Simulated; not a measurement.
**Molecular dynamics, with input and output: C3H5F3O**

System: C3H5F3O, SMILES FCOC(F)CF.
Method: RKS PBE/def2-SVP.

The geometry comes from this level: PBE0-D4/def2-TZVP.

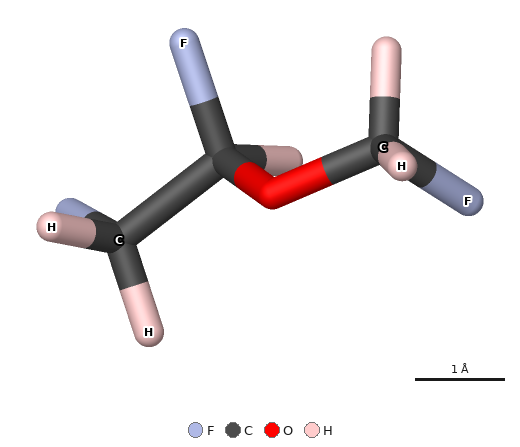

**Figure 1.** The input geometry (stick view, seen at a tilt). Bond lengths as drawn: C–C 1.51 Å, C–F 1.37 to 1.38 Å, C–H 1.09 to 1.10 Å and C–O 1.38 Å.

### Input
```yaml
crystal:
  periodic: [false, false, false]
  atoms:
    - {symbol: F, position_ang: [-1.734757, -0.139378, -1.770542]}
    - {symbol: C, position_ang: [-0.413073, 0.232187, -1.805775]}
    - {symbol: O, position_ang: [0.269677, -0.324450, -0.741063]}
    - {symbol: C, position_ang: [0.019109, 0.264598, 0.485759]}
    - {symbol: F, position_ang: [0.650256, 1.484943, 0.550571]}
    - {symbol: C, position_ang: [0.583314, -0.655105, 1.537286]}
    - {symbol: F, position_ang: [0.294368, -0.157837, 2.783017]}
    - {symbol: H, position_ang: [-0.377833, 1.325237, -1.782845]}
    - {symbol: H, position_ang: [0.033745, -0.171557, -2.714184]}
    - {symbol: H, position_ang: [-1.048712, 0.453954, 0.640265]}
    - {symbol: H, position_ang: [0.132693, -1.644906, 1.432423]}
    - {symbol: H, position_ang: [1.668110, -0.722785, 1.419188]}
basis:
  gaussian: {orbitals: def2-SVP}
hamiltonian: {xc: {name: PBE}}
md: {timestep: 1 fs, n_steps: 30, ensemble: nvt_nose_hoover, temperature: 500, initial_velocities: maxwell_boltzmann, seed: 728}
```

Launched with:
```bash
dft run in.yaml --threads 4 --pin off --events-out ev --progress --plain --max-ram 11315MiB
```

### What the program printed
```
Functional definition: PBE
  name "PBE"
  cite "Perdew, Burke & Ernzerhof, Phys. Rev. Lett. 77, 3865 (1996) doi:10.1103/PhysRevLett.77.3865"
  parent pbe
  parameter kappa = 0.804
  parameter beta = 0.06672455060314922
  exchange = pbe_x(kappa = kappa, mu = beta*pi^2/3)
  correlation = pbe_c(beta = beta)
1351 factors; their error is unknown
mean field evaluation 1: about -13360.8175 eV, gradient 4.8e1 eV
mean field evaluation 2: about -13358.0467 eV, gradient 6.2e1 eV
mean field evaluation 4: about -13365.5054 eV, gradient 3.8e0 eV
mean field evaluation 8: about -13365.4578 eV, gradient 2.6e-1 eV
mean field evaluation 16: about -13365.4580 eV, gradient 6.0e-5 eV
mean field -13365.45797846 eV, -491.1715212757 hartree, gradient 6.0e-5 eV, S^2 0.000000; 0 other end points of the search recorded, 0 dependent functions left out
the calculation of the forces begins
reference -13365.45800651 eV, -491.1715223065 hartree; 29, 29 occupied and 94, 94 virtual orbitals, 1351 factors
md step     0: t =     0.00 fs  T =   500.0 K  F+E_penalty+E_count = -13365.45797846 eV  E_kin = 0.646300 eV  conserved = -13364.81167847 eV  (28 SCF iters)
these checks for a lower state are left out or cut short: starts, cluster_reference, orbital_swaps, neighbouring_geometries, increment
1351 factors; their error is unknown
mean field -13365.43656989 eV, -491.1707345253 hartree, gradient 1.7e-5 eV, S^2 0.000000; 0 other end points of the search recorded, 0 dependent functions left out
the calculation of the forces begins
reference -13365.43659803 eV, -491.1707355594 hartree; 29, 29 occupied and 94, 94 virtual orbitals, 1351 factors
md step     1: t =     1.00 fs  T =   483.9 K  F+E_penalty+E_count = -13365.43656989 eV  E_kin = 0.625429 eV  conserved = -13364.81114162 eV  (31 SCF iters)
[... from here on the SCF iterations and repeated set-up lines of each step are left out, up to the last step ...]
md step     2: t =     2.00 fs  T =   433.7 K  F+E_penalty+E_count = -13365.37064703 eV  E_kin = 0.560553 eV  conserved = -13364.81009969 eV  (30 SCF iters)
md step     3: t =     3.00 fs  T =   361.6 K  F+E_penalty+E_count = -13365.27648486 eV  E_kin = 0.467422 eV  conserved = -13364.80908707 eV  (31 SCF iters)
md step     4: t =     4.00 fs  T =   281.4 K  F+E_penalty+E_count = -13365.17116359 eV  E_kin = 0.363721 eV  conserved = -13364.80750378 eV  (30 SCF iters)
md step     5: t =     5.00 fs  T =   211.3 K  F+E_penalty+E_count = -13365.07890829 eV  E_kin = 0.273169 eV  conserved = -13364.80585717 eV  (30 SCF iters)
md step     6: t =     6.00 fs  T =   169.1 K  F+E_penalty+E_count = -13365.02385864 eV  E_kin = 0.218605 eV  conserved = -13364.80544213 eV  (31 SCF iters)
md step     7: t =     7.00 fs  T =   159.7 K  F+E_penalty+E_count = -13365.01245119 eV  E_kin = 0.206389 eV  conserved = -13364.80634078 eV  (32 SCF iters)
md step     8: t =     8.00 fs  T =   174.7 K  F+E_penalty+E_count = -13365.03260895 eV  E_kin = 0.225828 eV  conserved = -13364.80718061 eV  (32 SCF iters)
md step     9: t =     9.00 fs  T =   205.6 K  F+E_penalty+E_count = -13365.07254689 eV  E_kin = 0.265796 eV  conserved = -13364.80732086 eV  (31 SCF iters)
md step    10: t =    10.00 fs  T =   248.6 K  F+E_penalty+E_count = -13365.12861396 eV  E_kin = 0.321348 eV  conserved = -13364.80807399 eV  (31 SCF iters)
md step    11: t =    11.00 fs  T =   294.1 K  F+E_penalty+E_count = -13365.18867582 eV  E_kin = 0.380192 eV  conserved = -13364.80961154 eV  (31 SCF iters)
md step    12: t =    12.00 fs  T =   326.0 K  F+E_penalty+E_count = -13365.23028559 eV  E_kin = 0.421363 eV  conserved = -13364.81044798 eV  (31 SCF iters)
md step    13: t =    13.00 fs  T =   333.5 K  F+E_penalty+E_count = -13365.23964028 eV  E_kin = 0.431053 eV  conserved = -13364.81056660 eV  (31 SCF iters)
md step    14: t =    14.00 fs  T =   314.9 K  F+E_penalty+E_count = -13365.21460240 eV  E_kin = 0.407017 eV  conserved = -13364.81004009 eV  (31 SCF iters)
md step    15: t =    15.00 fs  T =   277.9 K  F+E_penalty+E_count = -13365.16469681 eV  E_kin = 0.359235 eV  conserved = -13364.80837997 eV  (31 SCF iters)
md step    16: t =    16.00 fs  T =   241.7 K  F+E_penalty+E_count = -13365.11556618 eV  E_kin = 0.312364 eV  conserved = -13364.80655655 eV  (31 SCF iters)
md step    17: t =    17.00 fs  T =   225.8 K  F+E_penalty+E_count = -13365.09429280 eV  E_kin = 0.291810 eV  conserved = -13364.80626163 eV  (31 SCF iters)
md step    18: t =    18.00 fs  T =   233.6 K  F+E_penalty+E_count = -13365.10535243 eV  E_kin = 0.301901 eV  conserved = -13364.80768082 eV  (29 SCF iters)
md step    19: t =    19.00 fs  T =   251.1 K  F+E_penalty+E_count = -13365.12880768 eV  E_kin = 0.324624 eV  conserved = -13364.80892238 eV  (31 SCF iters)
md step    20: t =    20.00 fs  T =   266.9 K  F+E_penalty+E_count = -13365.14802283 eV  E_kin = 0.345055 eV  conserved = -13364.80828492 eV  (31 SCF iters)
md step    21: t =    21.00 fs  T =   287.0 K  F+E_penalty+E_count = -13365.17225687 eV  E_kin = 0.370980 eV  conserved = -13364.80724809 eV  (31 SCF iters)
md step    22: t =    22.00 fs  T =   320.3 K  F+E_penalty+E_count = -13365.21538986 eV  E_kin = 0.413971 eV  conserved = -13364.80814085 eV  (31 SCF iters)
md step    23: t =    23.00 fs  T =   356.8 K  F+E_penalty+E_count = -13365.26383062 eV  E_kin = 0.461174 eV  conserved = -13364.81024867 eV  (31 SCF iters)
md step    24: t =    24.00 fs  T =   372.7 K  F+E_penalty+E_count = -13365.28494540 eV  E_kin = 0.481763 eV  conserved = -13364.81174203 eV  (31 SCF iters)
md step    25: t =    25.00 fs  T =   351.2 K  F+E_penalty+E_count = -13365.25559351 eV  E_kin = 0.453900 eV  conserved = -13364.81123872 eV  (30 SCF iters)
md step    26: t =    26.00 fs  T =   298.3 K  F+E_penalty+E_count = -13365.18381617 eV  E_kin = 0.385542 eV  conserved = -13364.80873128 eV  (30 SCF iters)
md step    27: t =    27.00 fs  T =   241.8 K  F+E_penalty+E_count = -13365.10758124 eV  E_kin = 0.312610 eV  conserved = -13364.80621665 eV  (31 SCF iters)
md step    28: t =    28.00 fs  T =   209.7 K  F+E_penalty+E_count = -13365.06487191 eV  E_kin = 0.271069 eV  conserved = -13364.80573899 eV  (30 SCF iters)
md step    29: t =    29.00 fs  T =   207.6 K  F+E_penalty+E_count = -13365.06315869 eV  E_kin = 0.268345 eV  conserved = -13364.80742030 eV  (30 SCF iters)
these checks for a lower state are left out or cut short: starts, cluster_reference, orbital_swaps, neighbouring_geometries, increment
1351 factors; their error is unknown
mean field -13365.07820783 eV, -491.1575649624 hartree, gradient 1.8e-5 eV, S^2 0.000000; 0 other end points of the search recorded, 0 dependent functions left out
the calculation of the forces begins
reference -13365.07823564 eV, -491.1575659843 hartree; 29, 29 occupied and 94, 94 virtual orbitals, 1351 factors
1351 factors; their error is unknown
mean field evaluation 256: about -13365.0780 eV, gradient 2.7e-1 eV
mean field -13365.07820783 eV, -491.1575649624 hartree, gradient 2.1e-5 eV, S^2 0.000000; 1 other end points of the search recorded, 0 dependent functions left out
the calculation of the forces begins
reference -13365.07823564 eV, -491.1575659843 hartree; 29, 29 occupied and 94, 94 virtual orbitals, 1351 factors
md step    30: t =    30.00 fs  T =   218.5 K  F+E_penalty+E_count = -13365.07820783 eV  E_kin = 0.282370 eV  conserved = -13364.80916399 eV  (29 SCF iters)
```

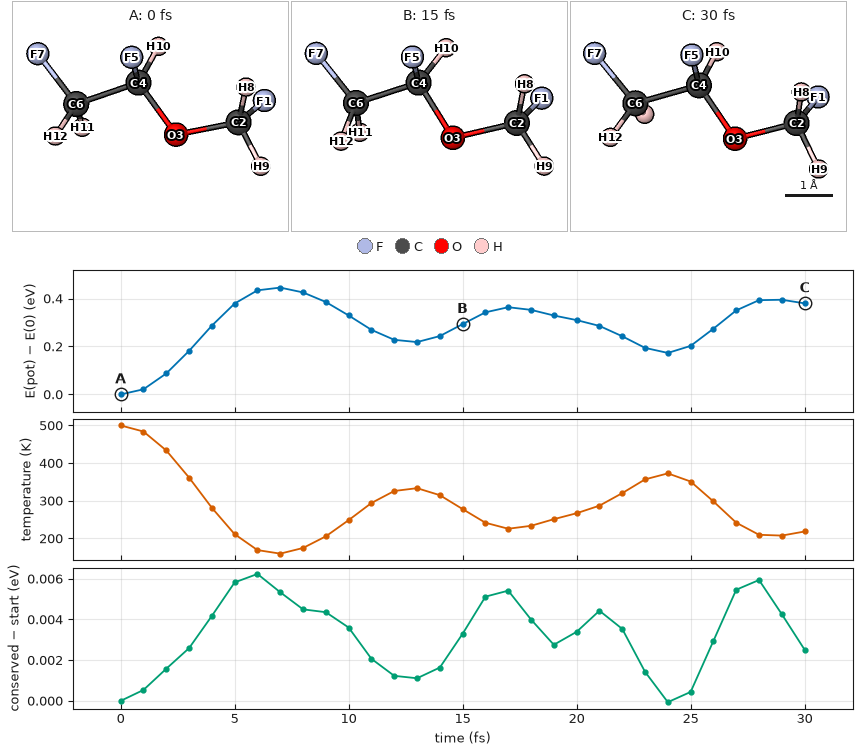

**Figure 2.** Frames of the molecular dynamics (ball-and-stick, seen at a tilt) above the curves, on which the letters mark them. The trajectory kept here has 31 frames over 30 fs. The temperature starts at 500 K, ranges from 160 to 500 K and averages 273 K over the second half. The potential energy ends 0.380 eV above its first value. The conserved quantity stays within 0.0063 eV. After an unweighted best fit of the last frame on the first, the root-mean-square displacement is 0.13 Å, and H11 has moved furthest (0.23 Å).

```
Total energy: -13365.07823564 eV, -491.1575659843 hartree
Atom 0 at    -1.716600    -0.092264    -1.665118 Å, force     0.232100     0.373261    -0.533101 eV/Å
Atom 1 at    -0.381470     0.234323    -1.823617 Å, force     0.386473    -0.714223    -0.899823 eV/Å
Atom 2 at     0.344447    -0.350967    -0.813586 Å, force     0.402981     0.053538     1.031402 eV/Å
Atom 3 at     0.040113     0.246102     0.405623 Å, force    -1.598802    -1.779936     2.102131 eV/Å
Atom 4 at     0.554231     1.472939     0.548385 Å, force     0.624488     1.319777    -0.297095 eV/Å
Atom 5 at     0.524937    -0.675344     1.535653 Å, force    -0.657476    -0.248325     0.624849 eV/Å
Atom 6 at     0.323551    -0.133003     2.799421 Å, force    -0.226731     0.677928    -0.171893 eV/Å
Atom 7 at    -0.197019     1.322362    -1.816371 Å, force    -0.556811     0.424516    -0.053581 eV/Å
Atom 8 at     0.077592    -0.213428    -2.743469 Å, force    -0.666717     0.151495    -0.063555 eV/Å
Atom 9 at    -1.095532     0.269212     0.612095 Å, force     0.874552     0.520562    -0.717946 eV/Å
Atom 10 at    -0.187126    -1.548402     1.525731 Å, force     0.991230    -0.202116    -0.476921 eV/Å
Atom 11 at     1.609702    -0.862610     1.499904 Å, force     0.194714    -0.576475    -0.544466 eV/Å
Dipole moment:     0.078215    -0.089338    -0.350464 e Å
```

### Trajectory as extended XYZ (Å, eV, eV/Å), 9 of the 31 frames kept, from step=0 to step=30
```
12
Properties=species:S:1:pos:R:3:forces:R:3 step=0 time_fs=0.0 energy=-13365.45798 temperature=500.0
F    -1.7348   -0.1394   -1.7705   -0.4528  -0.0866  -0.0226
C    -0.4131    0.2322   -1.8058   -0.3760  -0.2442   0.1694
O     0.2697   -0.3245   -0.7411    0.3693  -0.4222  -0.1575
C     0.0191    0.2646    0.4858    0.3902  -0.0490   0.0139
F     0.6503    1.4849    0.5506    0.2130   0.4957   0.0721
C     0.5833   -0.6551    1.5373   -0.2944   0.2950   0.3414
F     0.2944   -0.1578    2.7830   -0.0844   0.1629   0.3823
H    -0.3778    1.3252   -1.7828    0.1104   0.6607   0.0055
H     0.0337   -0.1716   -2.7142    0.3574  -0.1882  -0.5552
H    -1.0487    0.4540    0.6403   -0.6386   0.0484   0.0983
H     0.1327   -1.6449    1.4324   -0.2023  -0.5991  -0.1581
H     1.6681   -0.7228    1.4192    0.6083  -0.0734  -0.1897
12
Properties=species:S:1:pos:R:3:forces:R:3 step=4 time_fs=4.0 energy=-13365.17116 temperature=281.4
F    -1.7351   -0.1314   -1.7576   -0.4307   0.0361   0.0351
C    -0.4365    0.2337   -1.8099    2.0271   0.7135   0.0415
O     0.3229   -0.3332   -0.7417   -1.5401   0.4025  -0.1213
C    -0.0126    0.2691    0.4885    0.9083  -1.0254  -0.0778
F     0.6477    1.4864    0.5381   -0.3975   0.0254   0.3581
C     0.5483   -0.6789    1.5342    1.7117   0.9705   0.4475
F     0.3053   -0.1543    2.7755   -0.6030   0.3027   0.8802
H    -0.2799    1.3747   -1.7561   -0.6581  -0.9749  -0.1329
H     0.0661   -0.1629   -2.7274   -0.3558   0.0615   0.0752
H    -1.0929    0.3980    0.7279   -0.1143   0.3649  -0.6305
H     0.1021   -1.7033    1.5143    0.4224   0.1551  -0.5193
H     1.6895   -0.5606    1.4319   -0.9700  -1.0321  -0.3557
12
Properties=species:S:1:pos:R:3:forces:R:3 step=8 time_fs=8.0 energy=-13365.03261 temperature=174.7
F    -1.7387   -0.1232   -1.7444   -0.1650   0.0669   0.0766
C    -0.4367    0.2412   -1.8129    2.0969  -1.1192   0.0925
O     0.3621   -0.3386   -0.7434   -2.4212   0.7088  -0.1187
C    -0.0332    0.2615    0.4902    0.4468  -0.9342  -0.2623
F     0.6422    1.4882    0.5284   -0.7275  -0.3435   0.5527
C     0.5315   -0.6908    1.5366    0.3049   0.8745   0.3510
F     0.3117   -0.1484    2.7748   -0.6373   0.1525   0.9337
H    -0.2706    1.3208   -1.7463   -0.5390   0.6875  -0.0311
H     0.0549   -0.1507   -2.7406   -0.3884   0.0244   0.1472
H    -1.1539    0.3940    0.7251    0.9618   0.2535  -0.9210
H     0.1256   -1.7457    1.5214    0.3789   0.6229  -0.4553
H     1.6083   -0.5429    1.3921    0.6889  -0.9941  -0.3652
12
Properties=species:S:1:pos:R:3:forces:R:3 step=11 time_fs=11.0 energy=-13365.18868 temperature=294.1
F    -1.7425   -0.1168   -1.7340    0.1492  -0.0431   0.1125
C    -0.4193    0.2400   -1.8142    0.7626  -0.8788   1.0513
O     0.3768   -0.3383   -0.7456   -2.3929   0.6155  -0.3312
C    -0.0439    0.2479    0.4892    2.0078  -0.4591  -0.8164
F     0.6343    1.4879    0.5240   -0.7474  -0.4891   0.6387
C     0.5235   -0.6919    1.5414    0.4316   1.6330   0.0172
F     0.3131   -0.1432    2.7792   -0.3305  -0.1263   0.5817
H    -0.3197    1.3214   -1.7440   -0.1607   0.8049  -0.0099
H     0.0092   -0.1392   -2.7381    0.2731  -0.3258  -0.6275
H    -1.1201    0.4177    0.6351   -0.4133   0.2035  -0.4178
H     0.1793   -1.7241    1.4810   -0.4738  -0.5061  -0.1516
H     1.5895   -0.6295    1.3271    0.8943  -0.4286  -0.0469
12
Properties=species:S:1:pos:R:3:forces:R:3 step=15 time_fs=15.0 energy=-13365.16470 temperature=277.9
F    -1.7462   -0.1086   -1.7194    0.5188  -0.2591   0.1377
C    -0.3883    0.2318   -1.8060   -0.4164   0.8489  -0.0298
O     0.3770   -0.3332   -0.7516   -1.4750   0.0633  -0.6995
C    -0.0368    0.2261    0.4786    1.1110   1.0028  -1.1311
F     0.6188    1.4841    0.5227   -0.4321  -0.4186   0.6439
C     0.5203   -0.6780    1.5468    1.5333  -0.3757  -0.7492
F     0.3130   -0.1373    2.7887    0.0964  -0.4409  -0.0970
H    -0.3997    1.3841   -1.7456    0.4271  -1.1455  -0.1356
H    -0.0219   -0.1566   -2.7928    0.1944   0.1393   0.5438
H    -1.1231    0.4700    0.4665    0.0443  -0.3561   0.3360
H     0.1898   -1.7417    1.4139   -0.6093   0.4090   0.4011
H     1.6392   -0.7899    1.2489   -0.9924   0.5325   0.7798
12
Properties=species:S:1:pos:R:3:forces:R:3 step=19 time_fs=19.0 energy=-13365.12881 temperature=251.1
F    -1.7459   -0.1025   -1.7037    0.6187  -0.3222   0.0232
C    -0.3624    0.2310   -1.7974   -1.4409  -0.4811  -0.7338
O     0.3634   -0.3277   -0.7641   -0.0130  -0.7031  -0.6649
C    -0.0156    0.2163    0.4541   -0.4362   1.7149  -0.6331
F     0.5997    1.4771    0.5265    0.0185  -0.0151   0.4727
C     0.5330   -0.6670    1.5440   -0.8279  -1.1541  -0.3052
F     0.3135   -0.1348    2.7976    0.2980  -0.3975  -0.5622
H    -0.4196    1.3226   -1.7641    0.6348   0.6268   0.0118
H    -0.0189   -0.1617   -2.7858    0.2607   0.0658   0.4437
H    -1.1234    0.4718    0.3503    0.6657  -0.6505   1.0130
H     0.1098   -1.7119    1.4019   -0.3491   0.6762   0.4950
H     1.5836   -0.8803    1.2744    0.5707   0.6399   0.4397
12
Properties=species:S:1:pos:R:3:forces:R:3 step=22 time_fs=22.0 energy=-13365.21539 temperature=320.3
F    -1.7424   -0.0995   -1.6918    0.7130  -0.1686  -0.1392
C    -0.3544    0.2285   -1.7964   -1.9282  -0.2258  -0.2288
O     0.3522   -0.3275   -0.7776    0.8238  -1.0489  -0.3252
C    -0.0014    0.2226    0.4302    0.7387   0.7970   0.5791
F     0.5853    1.4716    0.5320    0.2586   0.4708   0.2263
C     0.5382   -0.6676    1.5389   -1.6290   0.0693   0.2226
F     0.3153   -0.1350    2.8015    0.2430  -0.1061  -0.6398
H    -0.3732    1.3111   -1.7790    0.3966   1.0064   0.0436
H     0.0088   -0.1591   -2.7372    0.4019  -0.4092  -0.7733
H    -1.0690    0.4128    0.3560   -0.9296  -0.1058   0.8873
H     0.0117   -1.6268    1.4407   -0.2844  -0.4587   0.1375
H     1.5769   -0.8857    1.3421    1.1956   0.1797   0.0099
12
Properties=species:S:1:pos:R:3:forces:R:3 step=26 time_fs=26.0 energy=-13365.18382 temperature=298.3
F    -1.7325   -0.0965   -1.6769    0.7862   0.1515  -0.3862
C    -0.3635    0.2254   -1.8005   -0.6587   1.2091  -1.7224
O     0.3440   -0.3358   -0.7978    0.9440  -0.7561   0.4790
C     0.0235    0.2385    0.4060   -0.7831  -0.6544   1.9433
F     0.5679    1.4679    0.5406    0.4754   1.0954  -0.1272
C     0.5313   -0.6691    1.5344    0.3069  -0.4484   0.4535
F     0.3194   -0.1356    2.8024    0.0227   0.4207  -0.4900
H    -0.2672    1.3786   -1.7950   -0.2691  -1.1416  -0.0396
H     0.0810   -0.1956   -2.7468   -0.5880   0.1959   0.2409
H    -1.0955    0.3212    0.4735    0.2970   0.2520   0.1538
H    -0.1411   -1.5649    1.5059    0.7827  -0.2607  -0.3199
H     1.6657   -0.8673    1.4363   -1.3159  -0.0632  -0.1853
12
Properties=species:S:1:pos:R:3:forces:R:3 step=30 time_fs=30.0 energy=-13365.07821 temperature=218.5
F    -1.7166   -0.0923   -1.6651    0.2321   0.3733  -0.5331
C    -0.3815    0.2343   -1.8236    0.3865  -0.7142  -0.8998
O     0.3444   -0.3510   -0.8136    0.4030   0.0535   1.0314
C     0.0401    0.2461    0.4056   -1.5988  -1.7799   2.1021
F     0.5542    1.4729    0.5484    0.6245   1.3198  -0.2971
C     0.5249   -0.6753    1.5357   -0.6575  -0.2483   0.6248
F     0.3236   -0.1330    2.7994   -0.2267   0.6779  -0.1719
H    -0.1970    1.3224   -1.8164   -0.5568   0.4245  -0.0536
H     0.0776   -0.2134   -2.7435   -0.6667   0.1515  -0.0636
H    -1.0955    0.2692    0.6121    0.8746   0.5206  -0.7179
H    -0.1871   -1.5484    1.5257    0.9912  -0.2021  -0.4769
H     1.6097   -0.8626    1.4999    0.1947  -0.5765  -0.5445
```

### Key numbers

| quantity | value |
| --- | --- |
| outcome | finished |
| mean temperature over the second half | 273 K |
| trajectory | 30 steps, 30 fs |
| ensemble | nvt_nose_hoover |
| temperature in the input | 500 K |
| time step | 1 fs |
| potential energy (last step) | −13365.0782 eV |
| SCF solution under orbital rotations (last step) | stable |
| largest force (length of the vector) (last step) | 3.185 eV/Å |
| dipole moment (last step) | 1.78 D |
| hardware | 4 threads of Arm Neoverse V2, 23 GiB of memory available, shared host |
| wall time | 33 s (CPU time 2.1 min) |
| peak memory | 0.16 GiB |

### Remarks

So short a trajectory is not equilibrated. The mean temperature stays far from the 500 K of the thermostat over the second half: the run isn't equilibrated.
